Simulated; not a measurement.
## Electronic structure of SnO in real space

The calculation's input:

```
crystal:
  lattice:
    - [3.7880991788, 0.0, 0.0]
    - [0.0, 3.7880991788, 0.0]
    - [0.0, 0.0, 4.8541142359]
  atoms:
    - { symbol: Sn, position: [0.5, 0.0, 0.76462614] }
    - { symbol: Sn, position: [0.0, 0.5, 0.23537386] }
    - { symbol: O, position: [0.0, 0.0, 0.0] }
    - { symbol: O, position: [0.5, 0.5, 0.0] }
hamiltonian:
  xc: r2scan
  pseudopotentials: { kind: paw }
  dispersion: d4
kpoints:
  mp_grid: { grid: [7, 7, 6] }
scf:
  occupations: { method: fermi_dirac, width: 0.05 }
output:
  forces: true
  stress: true
  eigenvalues: true
  write_density: true
  write_potential: true
  elf: true
  volumetric_format: npy
```

Command:

```sh
dft run input.yaml --threads 2 --pin off --max-ram 5120MiB --backend cpu --events-out ev --progress --plain --runs-dir out
```

Below, planes, directions and counts refer to the conventional cell (a = 3.79 Å, b = 3.79 Å, c = 4.85 Å, α = 90.00°, β = 90.00°, γ = 90.00°).

Space group P4/nmm; a structure from a database of computed crystals, not necessarily the ambient phase.

Method: Kohn-Sham DFT of a periodic cell, r2SCAN with D4, built-in PAW.

The density is the valence pseudo-density of a PAW calculation; it isn't the true density close to the nuclei.

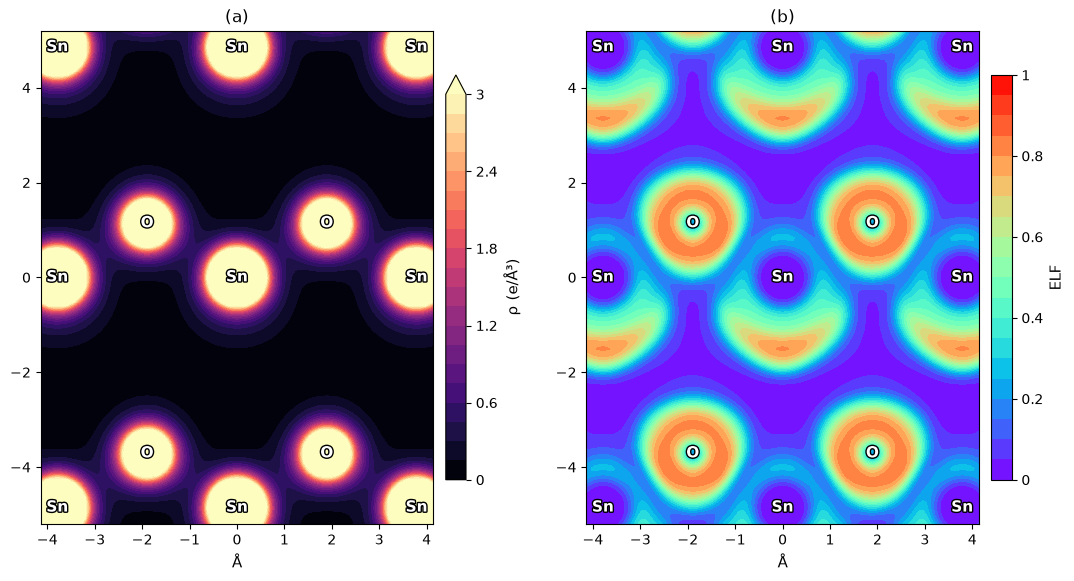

Figure 1. (a) valence charge density (pseudo); (b) ELF on the (010) plane of the conventional cell.

> What does the map show?

The plane passes through Sn and O nuclei.
Sn–O (2.21 Å): ρ is about 0.47 e/Å³ halfway; the ELF peaks at about 0.85 in the valence shell of O, 0.6 Å from its nucleus, and is about 0.20 at the midpoint (no localised pair shows between them).
Between the atoms the lowest density in this plane is 0.02 e/Å³.

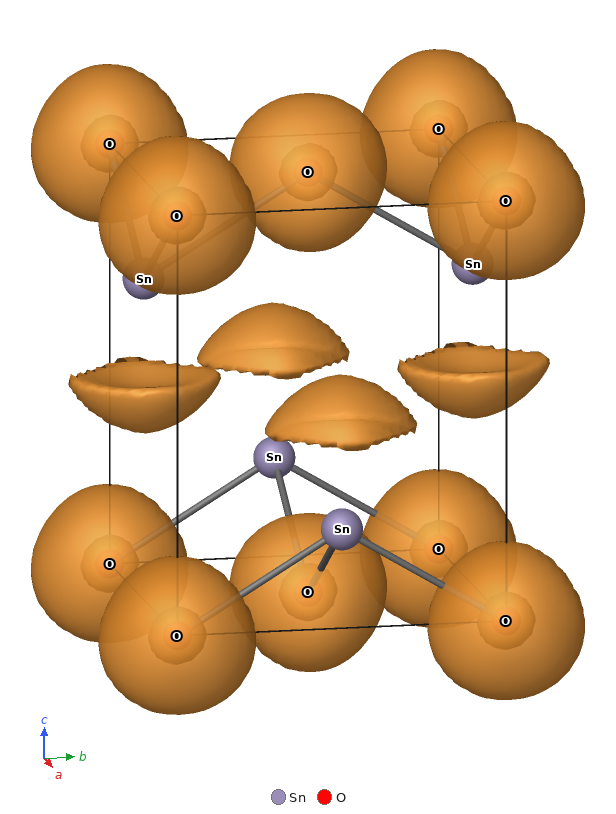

Figure 2. Isosurface of the ELF at 0.65 (orange), seen slightly off an axis. Only the valence region is drawn (cores and ρ < 0.01 e/Å³ removed). Sticks mark near contacts.

> What do the ELF domains correspond to?

The surface consists of two lobes on Sn, pointing away from the bonds (lone pairs) and two regions wrapped around O (the valence shell of each), counted in one cell of 4 atoms. Any copies at cell faces, edges or corners count once.

> Metal or insulator at this level of theory?

It is gapped, with a Kohn–Sham gap of 0.41 eV on the k-point mesh, an upper bound to the gap of this method.

Run time: the r2SCAN+D4 single point behind this (4 atoms in its input) took 3.1 s on 2 threads of Intel Xeon Platinum 8581C (Emerald Rapids), with a peak memory of 0.58 GiB. The host was shared with other jobs. The program was a development build.
